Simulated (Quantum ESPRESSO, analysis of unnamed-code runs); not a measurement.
# LiCl (Fm-3m):H_i (+1), modes by finite differences (Quantum ESPRESSO), part 2 of 2

Aim: the highest vibrational modes at H_i in LiCl (Fm-3m), charge +1, from forces under small displacements. Model: a cell of 54 host atoms with 1 H put in.

Quantum ESPRESSO 7.5; Quantum ESPRESSO plane-wave DFT, PBE, JTH 2.0 PBE potentials; relaxation and finite-displacement force constants of a defect supercell.

So far: The starting structure; Relaxation.

## Step 2: Relaxation (continued)

Level of this step: Quantum ESPRESSO plane-wave DFT, PBE, JTH 2.0 PBE potentials; relaxation of all atoms of a defect supercell at fixed charge in a uniform background (Quantum ESPRESSO).

Relaxation path (22 of 62):

```tsv
step	energy less that of the first step (eV)
0	0.0000
3	-1.7247
6	-1.9804
9	-2.0705
12	-2.1069
15	-2.1272
17	-2.1494
20	-2.2147
23	-2.2984
26	-2.3486
29	-2.4197
32	-2.4686
35	-2.5031
38	-2.5137
41	-2.5200
44	-2.5228
46	-2.5243
49	-2.5255
52	-2.5268
55	-2.5277
58	-2.5286
61	-2.5291
```

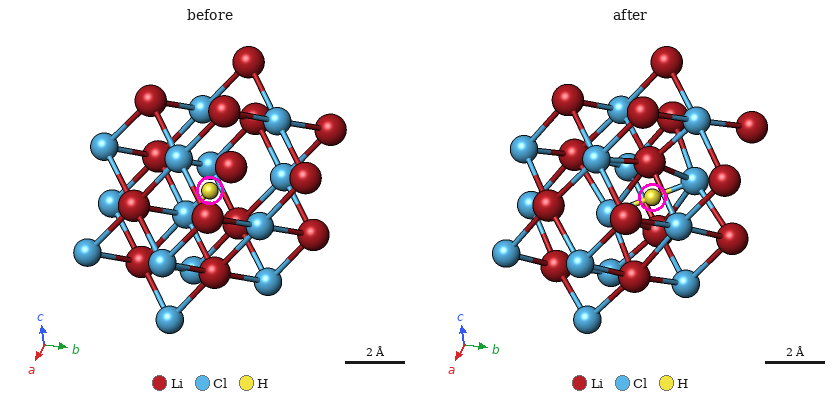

Before and after: the atoms that start within 5 Å of the centre. H55, which moves most, is ringed if it is among them.

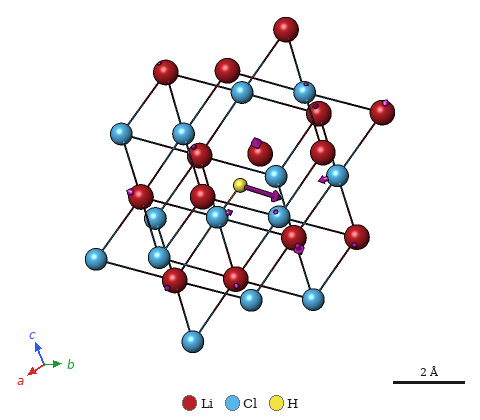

Displacements in the relaxation near the centre, scaled; the longest in the cell stands for 1.21 Å.

The atoms that moved most (Å):

```tsv
atom	dx	dy	dz	length
H55	-0.061	-1.206	-0.002	1.208
Li35	0.299	0.279	0.013	0.409
Li33	-0.273	-0.289	0.024	0.398
Cl16	-0.198	0.224	-0.006	0.299
Li47	0.025	0.206	-0.017	0.208
Cl28	0.152	-0.140	-0.005	0.207
Li5	0.192	0.050	-0.001	0.199
Li3	-0.017	-0.196	0.007	0.197
```

From the first step to the last the energy fell by 2.529 eV, and the largest move was 1.21 Å (H55).

## Step 3: Displaced atoms

Forces at +u and −u give one row of force constants by a central difference; the threshold is tighter, since small differences of forces are read.

5 atoms, the light atom and those nearest to it (Cl16, Cl28, Li33, Li35 and H55) are moved by ±0.015 Å along x, y and z, one at a time: 30 runs. The first:

Contents of pw.in:

```
&CONTROL
  calculation = 'scf'
  prefix = 'pwscf'
  outdir = './tmp'
  pseudo_dir = './pseudo'
  tprnfor = .true.
  disk_io = 'low'
/
&SYSTEM
  ibrav = 0
  nat = 55
  ntyp = 3
  ecutwfc = 40
  ecutrho = 240
  nbnd = 143
  occupations = 'smearing'
  smearing = 'fd'
  degauss = 0.00073499
  tot_charge = 1
  nosym = .true.
/
&ELECTRONS
  conv_thr = 1d-09
  electron_maxstep = 100
  mixing_beta = 0.5
  startingpot = 'file'
  startingwfc = 'file'
/
ATOMIC_SPECIES
Li     6.9400 Li.GGA_PBE-JTH.UPF
Cl    35.4500 Cl.GGA_PBE-JTH.UPF
H      1.0080 H.GGA_PBE-JTH.UPF
CELL_PARAMETERS angstrom
   0.0000000000    7.7150124593    7.7150124593
   7.7150124593    0.0000000000    7.7150124593
   7.7150124593    7.7150124593    0.0000000000
ATOMIC_POSITIONS angstrom
Li     0.0044497139    0.0128890281   -0.0033520925
Cl     2.5592884929    2.6208057544    2.5085826676
[... 9 atom lines left out ...]
Cl    10.3027797923    7.7689340632    5.1372672057
[... 3 atom lines left out ...]
Cl    10.0801739710    5.3803314713    7.7103965568
[... 11 atom lines left out ...]
Cl     7.8622557219    7.5802569507    7.7080084111
[... 5 atom lines left out ...]
Cl    10.3008657478    7.7674529969   10.2849428655
Li    10.5877887376    8.0277505444    7.7151394317
[... 19 atom lines left out ...]
H      8.9611802719    6.4868915186    7.7099136763
K_POINTS gamma
```

The run is started by

```bash
$ OMP_NUM_THREADS=1 mpirun -n 4 pw.x -in pw.in > pw.out
```

The program printed:

```text
[shortened: banners, details of potentials and solvers, and blank lines are left out]
[banner, memory and clock lines left out]
     file Li.GGA_PBE-JTH.UPF: wavefunction(s)  1S 2S 0S 2P 0P renormalized
     file Cl.GGA_PBE-JTH.UPF: wavefunction(s)  3S 0S 3P 0P renormalized
     file H.GGA_PBE-JTH.UPF: wavefunction(s)  1S 0S 0P renormalized
     gamma-point specific algorithms are used
     bravais-lattice index     =            0
     lattice parameter (alat)  =      20.6182  a.u.
     unit-cell volume          =    6197.7848 (a.u.)^3
     number of atoms/cell      =           55
     number of atomic types    =            3
     number of electrons       =       270.00
     number of Kohn-Sham states=          143
     kinetic-energy cutoff     =      40.0000  Ry
     charge density cutoff     =     240.0000  Ry
     scf convergence threshold =      1.0E-09
     mixing beta               =       0.5000
     number of iterations used =            8  plain     mixing
[...]
./tmp/pwscf.save/charge-density
     Checking if some PAW data can be deallocated...
     Self-consistent Calculation
     iteration #  1     ecut=    40.00 Ry     beta= 0.50
     total energy              =   -2556.64961345 Ry
     estimated scf accuracy    <       0.01627543 Ry
     iteration #  2     ecut=    40.00 Ry     beta= 0.50
[...]
total energy              =   -2556.65387180 Ry
     estimated scf accuracy    <          5.9E-09 Ry
     iteration #  9     ecut=    40.00 Ry     beta= 0.50
[...]
k = 0.0000 0.0000 0.0000 ( 13235 PWs)   bands (ev):
   -41.8765 -41.8577 -41.8432 -41.8302 -41.8154 -41.8082 -41.7632 -41.7448
[...]
the Fermi energy is     2.5741 ev
!    total energy              =   -2556.65387180 Ry
[...]
estimated scf accuracy    <          1.8E-10 Ry
[...]
convergence has been achieved in   9 iterations
     Forces acting on atoms (cartesian axes, Ry/au):
     atom    1 type  1   force =    -0.00028489    0.00004018    0.00003993
[...]
Total force =     0.004705     Total SCF correction =     0.000040
```

Force on H55 when it is itself moved (eV/Å):

```tsv
move	Fx	Fy	Fz
−x	0.0529	-0.0118	-0.0016
+x	-0.0442	-0.0124	-0.0016
−y	0.0047	0.0365	-0.0016
+y	0.0041	-0.0606	-0.0016
−z	0.0042	-0.0120	0.0273
+z	0.0042	-0.0120	-0.0306
```

## Step 4: The modes

The force constants among the moved atoms are symmetrised, corrected on the diagonal by the sum over all atoms, weighted by the masses and diagonalised.

Frequencies (cm⁻¹): 69, 110, 112, 118, 123, 170, 171, 292, 295, 312, 337, 342, 729, 947, 953.

The highest, neighbours within 1.3 cm⁻¹ together:

```tsv
mode (cm⁻¹)	modes	mostly on	share
953	1	H55	0.95
947	1	H55	0.98
729	1	H55	0.98
342	1	2 Cl atoms	0.79
337	1	2 Li atoms	0.80
312	1	2 Li atoms	1.00
295	1	2 Li atoms	0.97
292	1	2 Li atoms	0.96
```

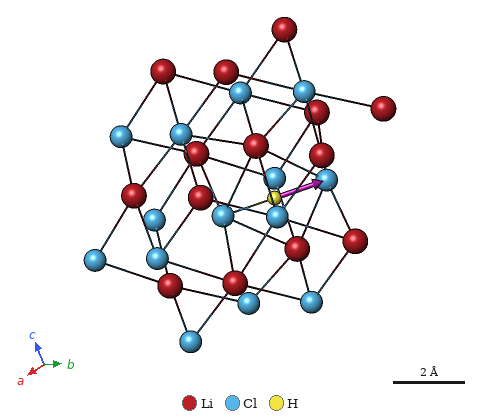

Displacements in the mode at 953 cm⁻¹; arrows are exaggerated.

With one mass changed (modes that lie mostly on that atom and can be followed):

```tsv
atom	new mass (u)	mode (cm⁻¹)	with the new mass (cm⁻¹)	old over new
H55	2.014	953	690	1.380
H55	2.014	947	677	1.398
H55	2.014	729	521	1.400
```

## Step 5: Results

| Item | Value |
| --- | --- |
| atoms displaced | 5 |
| highest modes | 953, 947, 729, 342 cm⁻¹ |
| highest mode lies on | H55, share 0.95 |

The highest mode lies at 953 cm⁻¹, with a share of 0.95 on H55. In the relaxed cell the nearest neighbours of H55 are Cl28 at 1.55 Å, Cl16 at 1.56 Å and Li33 at 2.24 Å. A mass of 2.01 u on H55 moves the 953 cm⁻¹ mode to 690 cm⁻¹, a ratio of 1.380 against 1.414 for the atom alone on a fixed wall. The host's spectrum isn't part of this session; modes inside it are discrete here only because the other atoms are held. Limits: harmonic modes at zero temperature, one cell at the zone centre, and PBE's own bond lengths, which move frequencies by a few per cent; hydrogen in a bridge or a short hydrogen bond is strongly anharmonic, and modes on the outer displaced atoms depend on the cut.

[Logs are printed without paths, hosts, clocks, repeated set-up lines and the standing remarks that a program may print on its own settings, such as how far it seeks lower states.]

[Hosts, paths, dates, database ids (printed as entryN), source tags and the programs' standing remarks are cut or masked in the printed files.]
